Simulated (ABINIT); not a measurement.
**A GW run on SiC (P6_3mc) in ABINIT, with inputs changed**

Aim: change inputs of a GW run on SiC (P6_3mc) and see what moves.

Method: PBE and many-body steps on it, plane waves, in ABINIT 10.8.3.

## (1) The starting structure

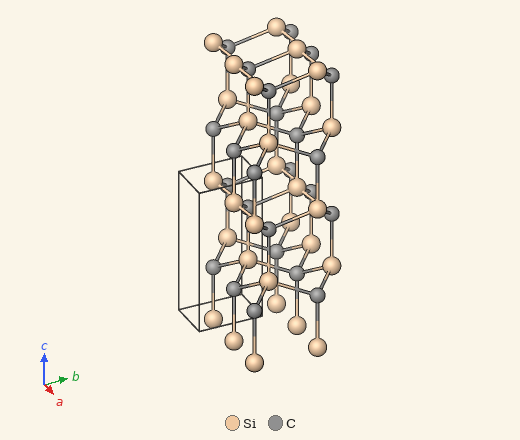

The cell as given, slightly off an axis (silicon light orange, carbon grey). 3×2×2 cells are drawn. Some periodic images of atoms are drawn too.

Coordinates:

```cif
data_structure
_symmetry_space_group_name_H-M 'P 1'
_symmetry_Int_Tables_number 1
_cell_length_a 3.0735
_cell_length_b 3.0735
_cell_length_c 5.0452
_cell_angle_alpha 90.000
_cell_angle_beta 90.000
_cell_angle_gamma 120.000
_cell_volume 41.27
loop_
_atom_site_label
_atom_site_type_symbol
_atom_site_fract_x
_atom_site_fract_y
_atom_site_fract_z
_atom_site_occupancy
Si1 Si 0.33333 0.66667 0.49960 1
Si2 Si 0.66667 0.33333 0.99960 1
C3 C 0.33333 0.66667 0.87540 1
C4 C 0.66667 0.33333 0.37540 1
```

The cell and positions are those that the Materials Project relaxed with its own functionals (PBE, PBE+U or r2SCAN), kept fixed.

## (2) Screening, 6×6×4 mesh, 180 bands, screening to 228.6 eV

This step: ABINIT 10.8.3; RPA screening on PBE, plane waves, norm-conserving pseudopotentials.

The RPA dielectric matrix is built and inverted for each q.

Input file run.abi:

```
acell 3*1.0 Angstrom
rprim 
  3.073513928196 0.000000000001 0.000000000000
  -1.536756964099 2.661741140703 0.000000000000
  0.000000000000 0.000000000000 5.045247710000
ntypat 2
znucl 14 6
natom 4
typat 1 1 2 2
xred 
  0.333333333333 0.666666666667 0.499602400000
  0.666666666667 0.333333333333 0.999602400000
  0.333333333333 0.666666666667 0.875397600000
  0.666666666667 0.333333333333 0.375397600000
pp_dirpath "pseudos"
pseudos "Si.upf, C.upf"
ecut 37
ngkpt 6 6 4
nshiftk 1
shiftk 0 0 0
kptopt 1
chksymbreak 0
istwfk *1
occopt 1
irdwfk 1
optdriver 3
nband 180
ecuteps 8.4
inclvkb 2
awtr 1
symchi 1
indata_prefix "in"
outdata_prefix "out"
tmpdata_prefix "tmp"
```

The run is started by

```console
> OMP_NUM_THREADS=1 mpirun -n 8 abinit run.abi > log
```

Log:

```text
.Version 10.8.3 of ABINIT. v10.8.2 released Aug 2026.

 Symmetries : space group P6_3 m c (#186); Bravais hP (primitive hexag.)
[... echo of the input left out ...]
== DATASET  1 ==================================================================
-   mpi_nproc: 8, omp_nthreads: 1 (-1 if OMP is not activated)

--- !DatasetInfo
iteration_state: {dtset: 1, }
dimensions: {natom: 4, nkpt: 21, mband: 180, nsppol: 1, nspinor: 1, nspden: 1, mpw: 3015, }
cutoff_energies: {ecut:  37.0, pawecutdg:  -1.0, }
electrons: {nelect:   1.60000000E+01, charge:   0.00000000E+00, occopt:   1.00000000E+00, tsmear:   1.00000000E-02, }

 SCREENING: Calculation of the susceptibility and dielectric matrices

 Based on a program developped by R.W. Godby, V. Olevano, G. Onida, and L. Reining.
 Incorporated in ABINIT by V. Olevano, G.-M. Rignanese, and M. Torrent.
.Using double precision arithmetic ; gwpc =  8

[... cell and pseudopotentials left out ...]
--------------------------------------------------------------------------------

 ==== K-mesh for the wavefunctions ====
 Number of points in the irreducible wedge :    21
[... list of points left out ...]
 Together with 12 symmetry operations and time-reversal symmetry
 yields   144 points in the full Brillouin Zone.

 ==== Q-mesh for the screening function ====
 Number of points in the irreducible wedge :    21
[... list of points left out ...]
 Together with 12 symmetry operations and time-reversal symmetry
 yields   144 points in the full Brillouin Zone.

 setmesh: FFT mesh size selected  =    24x   24x   40
          total number of points  =        23040

 vcoul_init : cutoff-mode = AUXILIARY_FUNCTION
 q-points for optical limit:   1
     1)      0.000010    0.000020    0.000030

- screening: taking advantage of time-reversal symmetry
- Maximum band index for partially occupied states nbvw = 8
- Remaining bands to be divided among processors   nbcw = 172
- Number of bands treated by each node ~21

 Number of electrons calculated from density =   16.0000; Expected =   16.0000
 average of density, n =  0.057443
 r_s =    1.6078
 omega_plasma =   23.1193 [eV]

 calculating chi0 at frequencies [eV] :
  1    0.000000E+00    0.000000E+00
  2    0.000000E+00    2.311935E+01

--------------------------------------------------------------------------------
  q-point number  1        q = ( 0.000000, 0.000000, 0.000000) [r.l.u.]
--------------------------------------------------------------------------------
[... chi0 elements left out ...]
 For q-point:  0.000010 0.000020 0.000030
  dielectric constant =   6.8547
  dielectric constant without local fields =   7.5085

  Average fulfillment of the sum rule on Im[epsilon] for q-point    1 :     91.91  [%]
[... wings left out ...]
  q-point number  2        q = ( 0.166667, 0.000000, 0.000000) [r.l.u.]
--------------------------------------------------------------------------------
[... chi0 elements left out ...]
  Average fulfillment of the sum rule on Im[epsilon] for q-point    2 :     95.04  [%]

 [... 19 further q-points ...]
```

It took 5 min on 8 MPI ranks of Arm Neoverse N1, shared host; peak memory 2.8 GiB.

This step gave:

```yaml
eps_infinity_with_local_fields_on_this_mesh_along_the_program_s_q_direction: 6.855
the_same_without_local_fields: 7.508
plasma_frequency: 23.12 eV
plane_waves_in_the_screening_matrix: 313
```

Local fields lower ε∞ by 9 %.

## (3) Base

The self-energy is evaluated for the states that the input lists, and the levels follow from it, in one-shot runs by the linearised quasiparticle equation.

This step: G0W0 on PBE, plane waves, norm-conserving pseudopotentials.

Changes to run.abi since step 2:

```diff
@@ -25,8 +25,19 @@
 irdwfk 1
-optdriver 3
+optdriver 4
 nband 180
+gwcalctyp 0
+ecutsigx 37
+symsigma 1
+nkptgw 3
+kptgw 
+  0.0000000000 0.0000000000 0.0000000000
+  0.3333333333 0.3333333333 0.0000000000
+  0.5000000000 0.0000000000 0.0000000000
+bdgw 
+  7 10
+  6 10
+  7 10
 ecuteps 8.4
-inclvkb 2
-awtr 1
-symchi 1
+irdscr 1
+ppmodel 1
 indata_prefix "in"
```

Log:

```text
.Version 10.8.3 of ABINIT. v10.8.2 released Aug 2026.

 Symmetries : space group P6_3 m c (#186); Bravais hP (primitive hexag.)
[... echo of the input left out ...]
== DATASET  1 ==================================================================
-   mpi_nproc: 8, omp_nthreads: 1 (-1 if OMP is not activated)

--- !DatasetInfo
iteration_state: {dtset: 1, }
dimensions: {natom: 4, nkpt: 21, mband: 180, nsppol: 1, nspinor: 1, nspden: 1, mpw: 3015, }
cutoff_energies: {ecut:  37.0, pawecutdg:  -1.0, }
electrons: {nelect:   1.60000000E+01, charge:   0.00000000E+00, occopt:   1.00000000E+00, tsmear:   1.00000000E-02, }

 SIGMA: Calculation of the GW corrections

 Based on a program developped by R.W. Godby, V. Olevano, G. Onida, and L. Reining.
 Incorporated in ABINIT by V. Olevano, G.-M. Rignanese, and M. Torrent.
.Using double precision arithmetic ; gwpc =  8

[... cell and pseudopotentials left out ...]
--------------------------------------------------------------------------------

 ==== K-mesh for the wavefunctions ====
 Number of points in the irreducible wedge :    21
[... list of points left out ...]
 Together with 12 symmetry operations and time-reversal symmetry
 yields   144 points in the full Brillouin Zone.

 ==== Q-mesh for screening function ====
 Number of points in the irreducible wedge :    21
[... list of points left out ...]
 Together with 12 symmetry operations and time-reversal symmetry
 yields   144 points in the full Brillouin Zone.

 vcoul_init : cutoff-mode = AUXILIARY_FUNCTION
 q-points for optical limit:   1
     1)      0.000010    0.000020    0.000030
 setmesh: FFT mesh size selected  =    27x   27x   54
          total number of points  =        39366

 Number of electrons calculated from density =   16.0000; Expected =   16.0000
 average of density, n =  0.057443
 r_s =    1.6078
 omega_plasma =   23.1193 [eV]

 === KS Band Gaps ===
  >>>> For spin  1
   Minimum direct gap =   3.9851 [eV], located at k-point      :   0.5000  0.0000  0.0000
   Fundamental gap    =   2.2753 [eV], Top of valence bands at :   0.0000  0.0000  0.0000
                                       Bottom of conduction at :   0.3333  0.3333  0.0000
 SIGMA fundamental parameters:
 PLASMON POLE MODEL  1
 number of plane-waves for SigmaX                 2973
 number of plane-waves for SigmaC and W            313
 number of plane-waves for wavefunctions          2973
 number of bands                                   180
 number of independent spin polarizations            1
 number of spinorial components                      1
 number of k-points in IBZ                          21
 number of q-points in IBZ                          21
 number of symmetry operations                      12
 number of k-points in BZ                          144
 number of q-points in BZ                          144
 number of frequencies for dSigma/dE                 9
 frequency step for dSigma/dE [eV]                0.25
 number of omega for Sigma on real axis              0
 max omega for Sigma on real axis  [eV]           0.00
 zcut for avoiding poles [eV]                     0.10

 EPSILON^-1 parameters (SCR file):
 dimension of the eps^-1 matrix on file            313
 dimension of the eps^-1 matrix used               313
 number of plane-waves for wavefunctions          2973
 number of bands                                   180
 number of q-points in IBZ                          21
 number of frequencies                               2
 number of real frequencies                          1
 number of imag frequencies                          1

 matrix elements of self-energy operator (all in [eV])

 Perturbative Calculation

--- !SelfEnergy_ee
iteration_state: {dtset: 1, }
kpoint     : [   0.000,    0.000,    0.000, ]
spin       : 1
KS_gap     :    4.820
QP_gap     :    5.706
Delta_QP_KS:    0.886
data: !SigmaeeData |
     Band     E0 <VxcDFT>   SigX SigC(E0)      Z dSigC/dE  Sig(E)    E-E0       E
        7   7.012 -15.027 -17.600   1.905   0.792  -0.262 -15.556  -0.529   6.483
        8   7.012 -15.027 -17.600   1.905   0.792  -0.262 -15.556  -0.529   6.483
        9  11.832 -12.163  -6.994  -4.727   0.806  -0.240 -11.806   0.357  12.189
       10  13.231 -12.779  -7.194  -5.174   0.793  -0.261 -12.453   0.326  13.557

--- !SelfEnergy_ee
iteration_state: {dtset: 1, }
kpoint     : [   0.333,    0.333,    0.000, ]
spin       : 1
KS_gap     :    6.117
QP_gap     :    7.179
Delta_QP_KS:    1.062
data: !SigmaeeData |
     Band     E0 <VxcDFT>   SigX SigC(E0)      Z dSigC/dE  Sig(E)    E-E0       E
        6   2.959 -13.062 -17.039   2.850   0.781  -0.281 -13.942  -0.880   2.078
        7   2.959 -13.062 -17.039   2.850   0.781  -0.281 -13.942  -0.880   2.078
[...]
--- !SelfEnergy_ee
iteration_state: {dtset: 1, }
kpoint     : [   0.500,    0.000,    0.000, ]
spin       : 1
KS_gap     :    3.985
QP_gap     :    4.901
Delta_QP_KS:    0.916
data: !SigmaeeData |
     Band     E0 <VxcDFT>   SigX SigC(E0)      Z dSigC/dE  Sig(E)    E-E0       E
[...]
8   5.813 -14.520 -17.600   2.215   0.789  -0.267 -15.202  -0.683   5.130
        9   9.798 -10.579  -6.048  -4.246   0.821  -0.218 -10.345   0.234  10.032
       10  11.240 -11.760  -6.959  -4.342   0.809  -0.236 -11.389   0.371  11.611

== END DATASET(S) ==============================================================
================================================================================

 -outvars: echo values of variables after computation  --------
           etotal      0.0000000000E+00
            nband         180
             nkpt          21
          spgroup         186
 [... the other variables as echoed above ...]

 Calculation completed.
```

The job ended after 76 s (8 MPI ranks; peak memory 3.1 GiB; 10 min of CPU time).

This step gave:

```yaml
g0w0_gap_on_the_points_computed: 2.981 eV
starting_gap_on_the_mesh: 2.275 eV
k_of_the_valence_top: 0, 0, 0
k_of_the_conduction_bottom: 0.3333, 0.3333, 0
z_at_the_valence_top: 0.792
z_at_the_conduction_bottom: 0.824
least_direct_g0w0_gap_on_the_computed_points: 4.902 eV
```

The gap on the mesh goes from 2.28 eV to 2.98 eV, a correction of +0.71 eV.

## (4) Coulomb singularity

Changes to run.abi since step 3:

```diff
@@ -42,2 +42,3 @@
 ppmodel 1
+gw_icutcoul 0
 indata_prefix "in"
```

Log:

```text
.Version 10.8.3 of ABINIT. v10.8.2 released Aug 2026.

 Symmetries : space group P6_3 m c (#186); Bravais hP (primitive hexag.)
[... echo of the input left out ...]
== DATASET  1 ==================================================================
-   mpi_nproc: 8, omp_nthreads: 1 (-1 if OMP is not activated)

--- !DatasetInfo
iteration_state: {dtset: 1, }
dimensions: {natom: 4, nkpt: 21, mband: 180, nsppol: 1, nspinor: 1, nspden: 1, mpw: 3015, }
cutoff_energies: {ecut:  37.0, pawecutdg:  -1.0, }
electrons: {nelect:   1.60000000E+01, charge:   0.00000000E+00, occopt:   1.00000000E+00, tsmear:   1.00000000E-02, }

 SIGMA: Calculation of the GW corrections

 Based on a program developped by R.W. Godby, V. Olevano, G. Onida, and L. Reining.
 Incorporated in ABINIT by V. Olevano, G.-M. Rignanese, and M. Torrent.
.Using double precision arithmetic ; gwpc =  8

[... cell and pseudopotentials left out ...]
--------------------------------------------------------------------------------

 ==== K-mesh for the wavefunctions ====
 Number of points in the irreducible wedge :    21
[... list of points left out ...]
 Together with 12 symmetry operations and time-reversal symmetry
 yields   144 points in the full Brillouin Zone.

 ==== Q-mesh for screening function ====
 Number of points in the irreducible wedge :    21
[... list of points left out ...]
 Together with 12 symmetry operations and time-reversal symmetry
 yields   144 points in the full Brillouin Zone.

 === Spherical cutoff ===

  Cutoff radius .........    21.2350 [Bohr]
  Volume of the sphere ..   40109.07 [Bohr^3]
 q-points for optical limit:   1
     1)      0.000010    0.000020    0.000030
 setmesh: FFT mesh size selected  =    27x   27x   54
          total number of points  =        39366

[...]
number of plane-waves for wavefunctions          2973
 number of bands                                   180
 number of q-points in IBZ                          21
 number of frequencies                               2
 number of real frequencies                          1
 number of imag frequencies                          1

 matrix elements of self-energy operator (all in [eV])

 Perturbative Calculation

--- !SelfEnergy_ee
iteration_state: {dtset: 1, }
kpoint     : [   0.000,    0.000,    0.000, ]
spin       : 1
KS_gap     :    4.820
QP_gap     :    5.656
Delta_QP_KS:    0.835
data: !SigmaeeData |
     Band     E0 <VxcDFT>   SigX SigC(E0)      Z dSigC/dE  Sig(E)    E-E0       E
        7   7.012 -15.027 -17.630   1.981   0.796  -0.256 -15.522  -0.495   6.517
        8   7.012 -15.027 -17.630   1.981   0.796  -0.256 -15.522  -0.495   6.517
        9  11.832 -12.163  -6.993  -4.748   0.808  -0.238 -11.822   0.341  12.173
[...]
--- !SelfEnergy_ee
iteration_state: {dtset: 1, }
kpoint     : [   0.333,    0.333,    0.000, ]
spin       : 1
KS_gap     :    6.117
QP_gap     :    7.115
Delta_QP_KS:    0.998
data: !SigmaeeData |
     Band     E0 <VxcDFT>   SigX SigC(E0)      Z dSigC/dE  Sig(E)    E-E0       E
[...]
--- !SelfEnergy_ee
iteration_state: {dtset: 1, }
kpoint     : [   0.500,    0.000,    0.000, ]
spin       : 1
KS_gap     :    3.985
QP_gap     :    4.826
Delta_QP_KS:    0.841
data: !SigmaeeData |
     Band     E0 <VxcDFT>   SigX SigC(E0)      Z dSigC/dE  Sig(E)    E-E0       E
[...]
9   9.798 -10.579  -6.050  -4.312   0.821  -0.218 -10.401   0.178   9.976
       10  11.240 -11.760  -6.970  -4.364   0.810  -0.234 -11.415   0.345  11.584

== END DATASET(S) ==============================================================
================================================================================

 -outvars: echo values of variables after computation  --------
           etotal      0.0000000000E+00
            nband         180
             nkpt          21
          spgroup         186
 [... the other variables as echoed above ...]

 Calculation completed.
```

Elapsed: 76 s, on 8 MPI ranks; peak memory 3.1 GiB; 10 min of CPU time.

This step gave:

- G0W0 gap on the points computed: 2.875 eV
- starting gap on the mesh: 2.275 eV
- k of the valence top: 0, 0, 0
- k of the conduction bottom: 0.3333, 0.3333, 0
- Z at the valence top: 0.796
- Z at the conduction bottom: 0.824
- least direct G0W0 gap on the computed points: 4.826 eV

Against G0W0 in ABINIT (6×6×4 mesh, 180 bands, screening to 228.6 eV, Godby-Needs plasmon pole), the gap moves by −0.106 eV.

## (5) Side by side

Times are wall times on 8 MPI ranks of Arm Neoverse N1, shared host, good to a factor of about two. A run's time includes the screening step that it read.

```
                run   mesh  bands  screening cutoff (eV)  DFT gap (eV)  gap on the mesh (eV)  direct (eV)  ε∞ used     time
               base  6×6×4    180                  228.6         2.275                 2.981        4.902     6.85  6.2 min
Coulomb singularity  6×6×4    180                  228.6         2.275                 2.875        4.826     6.85  6.2 min
```

## (6) Outcome

- base: 2.981 eV
- Coulomb singularity: 2.875 eV
- known limits: not at the basis limit

Coulomb singularity: −0.106 eV against base (keys changed: gw_icutcoul). Bands and cutoff are finite, so the gap is not at the basis limit. The miss can reach some tenths of an eV and take either sign; the mesh is an error of its own. In the G0W0 runs levels were corrected at 3 k points alone, so a gap called «on the mesh» is the least over those, and an edge elsewhere would be missed.

[Paths, hosts, dates, memory and timing lines, banners, echoed tables and standing remarks are left out of the program output.]

[Logs are printed without paths, hosts, clocks, repeated set-up lines and the standing remarks that a program may print on its own settings, such as how far it seeks lower states.]

[Runs of the session that timed out or met a known fault of the program may be left out.]

[Hosts, paths, dates, database ids (printed as entryN), source tags and the programs' standing remarks are cut or masked in the printed files.]

[G0W0 gaps are taken among the corrected bands and points alone; a level outside them can change the order at an edge.]

[Where the unnamed code stands beside ABINIT at settings called matched, ABINIT's density can come from a denser mesh and the files from another edition; pairs whose starting gaps differed by over 0.03 eV were left out, so agreement reads better than it is.]
